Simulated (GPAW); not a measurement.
**CaF2 (Fm-3m): refractive index against wavelength**

The refractive index of CaF2 (Fm-3m) below the direct gap (7.54 eV on the mesh) is read from one computed spectrum, n = √(Re ε).

Cell: a, b, c = 3.862, 3.862, 3.862 Å (primitive vectors), 3 atoms.

Method: GPAW 26.7.0, PBE, RPA, k-mesh 10×10×10, local fields up to 70 eV, Lorentzian half width 0.12 eV.

Launch of the response step: `OMP_NUM_THREADS=1 python df.py`. The run took 73 s, its band step included, on 1 thread of Arm Neoverse V1, on a shared host.

| wavelength (nm) | photon energy E (eV) | n |
| --- | --- | --- |
| 532 | 2.331 | 1.4831 |
| 450 | 2.755 | 1.4888 |
| 405 | 3.061 | 1.4937 |
| 365 | 3.397 | 1.4999 |
| 308 | 4.025 | 1.5140 |
| 266 | 4.661 | ? |
| 248 | 4.999 | 1.5445 |

In the single-oscillator model n² − 1 = E₀E_d/(E₀² − E²), so 1/(n² − 1) = E₀/E_d − E²/(E₀E_d) is linear in E².

Working, on the rows shown:

| x = E² (eV²) | y = 1/(n² − 1) |
| --- | --- |
| 5.43137 | 0.833621 |
| 7.59115 | 0.822013 |
| 9.37179 | 0.812256 |
| 11.5384 | 0.800192 |
| 16.2043 | 0.773876 |
| 24.9936 | 0.721771 |

Means: x̄ = 12.522, ȳ = 0.79395. Σ(x − x̄)(y − ȳ) = -1.458, Σ(x − x̄)² = 254.6. Slope = -1.458 / 254.6 = -0.005725; intercept = ȳ − slope · x̄ = 0.86565. Turned back into n, the line misses the rows shown by at most 0.00056.

**Question.** Fill in the last column of the withheld row.

**Answer.** At x = 21.725 the line gives y = 0.74126, that is 1.5327. The run gave 1.5325, so the interpolation is off by 0.00016, 0.3 % of the range in the table.

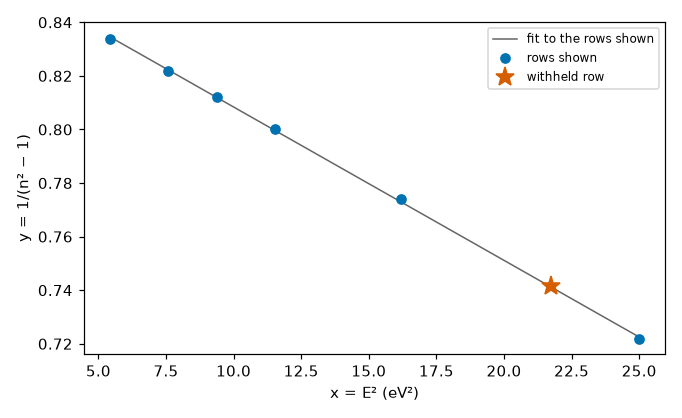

Refitted with all rows, the slope is -0.005719 and the intercept 0.86559. These give E₀ = √(intercept/−slope) = 12.30 eV and E_d = E₀/intercept = 14.2 eV; E₀ is 1.6 times the direct gap. The electronic limit at long wavelengths, without lattice vibrations, is n = √(1 + 1/intercept) = 1.468. Excitons are left out; PBE gaps are as a rule too small. The values come from a sum over the points of one k-mesh and carry its error, which grows as the direct gap shrinks. This version of GPAW has incomplete matrix elements in the optical limit, which can lower ε − 1 by up to a tenth where first-row anions or d states rule.
